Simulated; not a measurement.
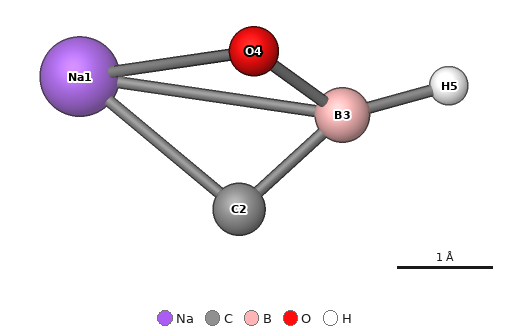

Figure 1. The input geometry (ball-and-stick view, seen on its broad side; atoms are numbered from 1 in the order of the input). Sticks mark near contacts. Bond lengths as drawn: B–C 1.48 Å, B–H 1.21 Å, B–Na 2.85 Å, B–O 1.37 Å, C–Na 2.29 Å and Na–O 2.29 Å.

## CHBNaO (charge −1): single-point calculation

- system: CHBNaO, charge −1
- method: RKS r2SCAN-D4/def2-TZVPPD

The geometry comes from this level: PBE0-D4/def2-TZVPD.

### Input
```yaml
crystal:
  periodic: [false, false, false]
  atoms:
    - {symbol: Na, position_ang: [-1.487898, -1.426515, 0.566074]}
    - {symbol: C, position_ang: [0.502247, -0.352973, 0.954653]}
    - {symbol: B, position_ang: [0.546825, 0.360291, -0.337250]}
    - {symbol: O, position_ang: [-0.702875, 0.674752, 0.130045]}
    - {symbol: H, position_ang: [1.141702, 0.744445, -1.313521]}
basis:
  gaussian: {orbitals: "def2-TZVPPD.json"}
total_charge: -1
hamiltonian: {xc: r2scan, dispersion: d4}
```

Launch command:
```bash
dft run in.yaml --threads 2 --pin off --events-out ev --progress --plain --max-ram 4352MiB
```

### The program's output
```
Functional definition: r2SCAN
  name "r2SCAN"
  cite "Furness, Kaplan, Ning, Perdew & Sun, J. Phys. Chem. Lett. 11, 8208 (2020) doi:10.1021/acs.jpclett.0c02405"
  cite "Furness, Kaplan, Ning, Perdew & Sun, J. Phys. Chem. Lett. 11, 9248 (2020) doi:10.1021/acs.jpclett.0c03077"
  parent r2scan
  parameter k0 = 0.174
  parameter k1 = 0.065
  parameter a1 = 4.9479
  exchange = r2scan_x(k0 = k0, k1 = k1, a1 = a1)
  correlation = r2scan_c
900 factors; their error is unknown
mean field evaluation 1: about -8182.2020 eV, gradient 4.6e1 eV
mean field evaluation 2: about -8041.2351 eV, gradient 1.2e2 eV
mean field evaluation 4: about -8182.5419 eV, gradient 5.2e1 eV
mean field evaluation 8: about -8183.1836 eV, gradient 2.8e1 eV
mean field evaluation 16: about -8189.0831 eV, gradient 4.4e-4 eV
mean field -8189.08313034 eV, -300.9432542800 hartree, gradient 2.2e-5 eV, S^2 0.000000; 1 other end points of the search recorded, 0 dependent functions left out
reference -8189.08315705 eV, -300.9432552618 hartree; 16, 16 occupied and 150, 150 virtual orbitals, 900 factors
Total energy: -8189.10401771 eV, -300.9440218767 hartree
```

### Results in brief

| quantity | value |
| --- | --- |
| outcome | converged |
| total energy | −8189.1040 eV |
| mean-field energy | −8189.0832 eV |
| dispersion energy | −0.0209 eV |
| SCF solution under orbital rotations | stable |
| hardware | 2 threads of Intel Xeon, 15 GiB of memory available, shared host |
| wall time | 9 s (CPU time 17 s) |
| peak memory | 0.26 GiB |
